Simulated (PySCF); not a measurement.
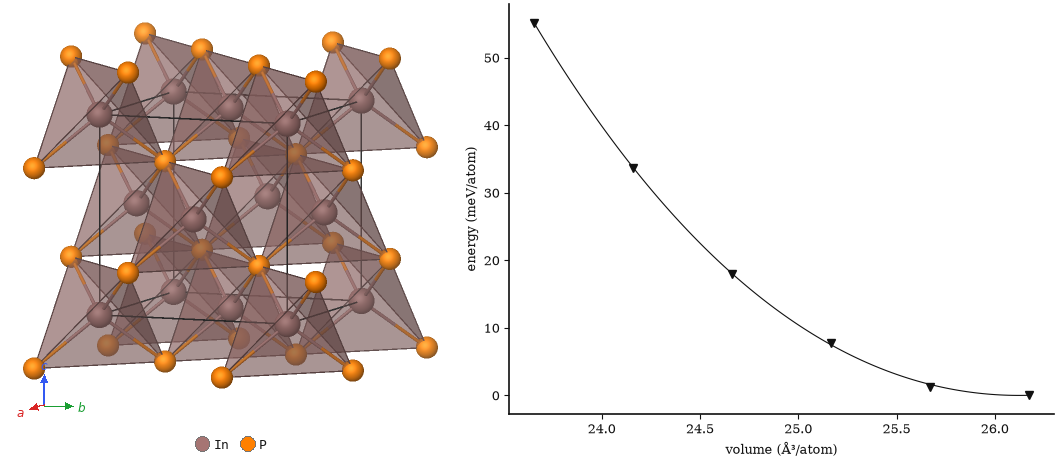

The figure shows the energy against volume for InP, space group F-43m (No. 216). The conventional cell is drawn beside the plot.

The given structure:
```
In P
1.0
     0.00000    2.93050    2.93050
     2.93050    0.00000    2.93050
     2.93050    2.93050    0.00000
In P
1 1
Direct
  0.00000 0.00000 0.00000
  0.75000 0.75000 0.75000
```

Calculation (PySCF 2.14.0): periodic DFT in Gaussian orbitals, no spin polarisation; energies at scaled volumes of the given cell, shape and fractions fixed, counted from the fit's minimum, third-order Birch-Murnaghan fit. Level: PBEsol.

- k mesh: 3×3×3
- occupations: Fermi–Dirac
- smearing width: 0.05 eV
- potentials: DZVP MOLOPT SR/GTH PBE
- density cutoff: 93 Ha
- program settings: basis In DZVP-MOLOPT-SR-GTH-q13, basis P DZVP-MOLOPT-SR-GTH-q5

How stiff is the solid, and where is its volume at rest?

Answer. A third-order Birch–Murnaghan fit gives V0 = 26.12 Å³/atom, B0 = 64.4 GPa and B′ = 4.0.

Limits of the calculation: coarse k mesh; the fit and the printed pressures don't fully agree, or the minimum lies near the end of the range.

The PySCF run behind this (2 atoms in its input) needed 38 min (wall time) on 4 threads of Intel Xeon at 2.5 GHz (Skylake/Cascade Lake). The host was shared, so the time is rough.
